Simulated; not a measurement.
Run report: He⁺, atomic calculation

- system: the He⁺ ion in the configuration 1s1 (high spin).
- method: non-relativistic Kohn-Sham, BP86, spin-polarised, spherical densities, point nucleus (the in-house radial solver)

## The input
```
Z 2
configuration 1s1
relativity non-relativistic
functional b88,p86
spin polarised
nucleus point
```

Energies in input and log are in hartree, lengths in bohr.

Hardware: 1 thread of Arm Neoverse N1, 77 GiB of memory available, shared host.

The run was one of a batch that the task file lists, launched with:
```bash
python <driver script> task.json out
```

## The program's output
```
1s      1   1.0000          -1.54370555
Etot -1.9927493196647812
Ekin 1.9884138539139344
Encl -3.9879824379034114
Eh 0.6198813448303182
Exc -0.6130620805056224
err 1.6083509713567957e-09
it 10
```

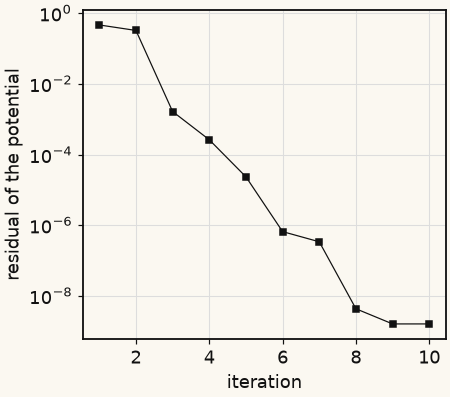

Figure 1. Convergence: residual of the potential against the iteration. The residual falls almost steadily, with no more than small rises or pauses. It goes from 0.47 to 1.6×10⁻⁹ in 10 steps.

## Slater integrals of the outer shells (hartree)

```tsv
integral	value
F0(1s,1s)	1.2398
```

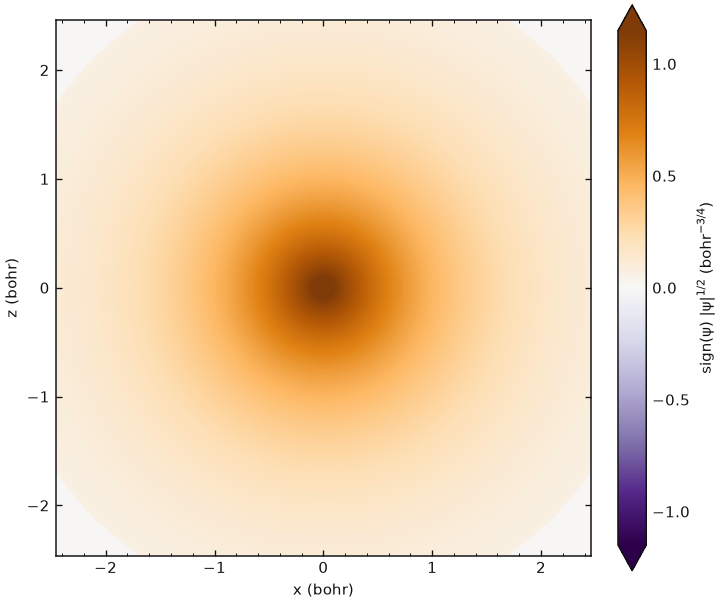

Figure 2. The 1s orbital of up spin. In the xz plane through the nucleus, the colour gives the signed square root of ψ. The radial function comes from the spherical calculation and is multiplied by a real spherical harmonic; the overall sign is chosen so that the largest lobe of P(r) is positive. It has no angular node and no radial node. The maximum of P² lies at 0.497 bohr, ⟨r⟩ = 0.759 bohr, 90 % of the charge lies within 1.35 bohr, and the eigenvalue is −42.0 eV, with 1 electron in the shell for this spin.

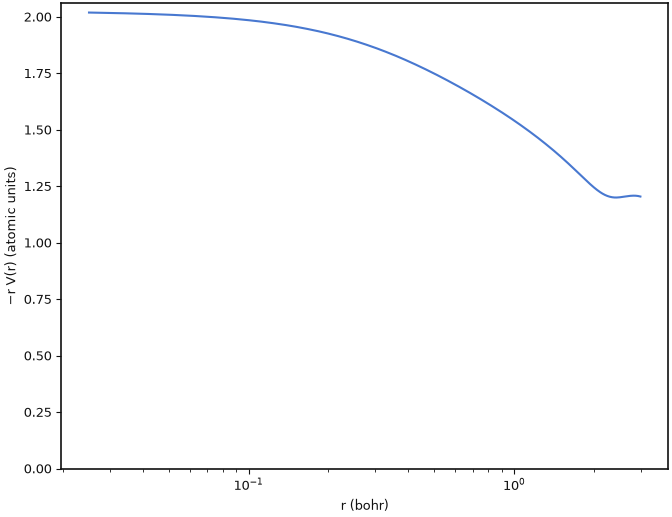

Figure 3. The screened charge −r V(r) of the Kohn-Sham potential of spin up. Close to the nucleus it reaches 2.02, near the nuclear charge 2. It falls through 1.5, midway between the nuclear and the ionic charge, at r = 1.1 bohr, and stands at 1.20 at the end of the plot (r = 3.0 bohr); the net charge is +1. The exact potential would level off one unit above the net charge.

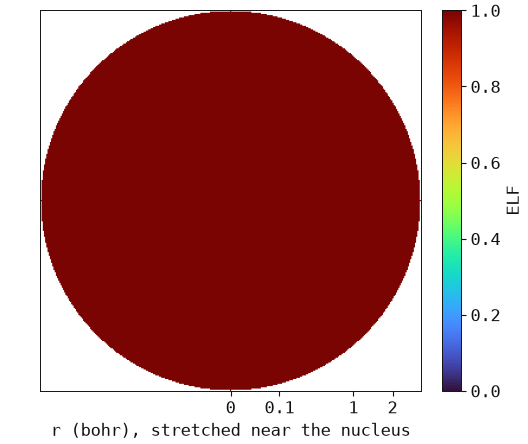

Figure 4. The electron localisation function as a disc about the nucleus, with the radius drawn as r to the power 0.4. No minimum of the ELF parts shells within the disc.

## Results in brief

| quantity | value |
| --- | --- |
| outcome | converged |
| total energy | −1.992749 hartree |
| kinetic energy | 1.988414 hartree |
| electron–nucleus energy | −3.987982 hartree |
| Hartree energy | 0.619881 hartree |
| exchange–correlation energy | −0.613062 hartree |
| radius at density 0.001 e/bohr³ | 1.98 bohr |
| SCF iterations | 10 |

The run behind this took 0.04 s (wall time) on one thread of Arm Neoverse N1. The machine was shared with other jobs.
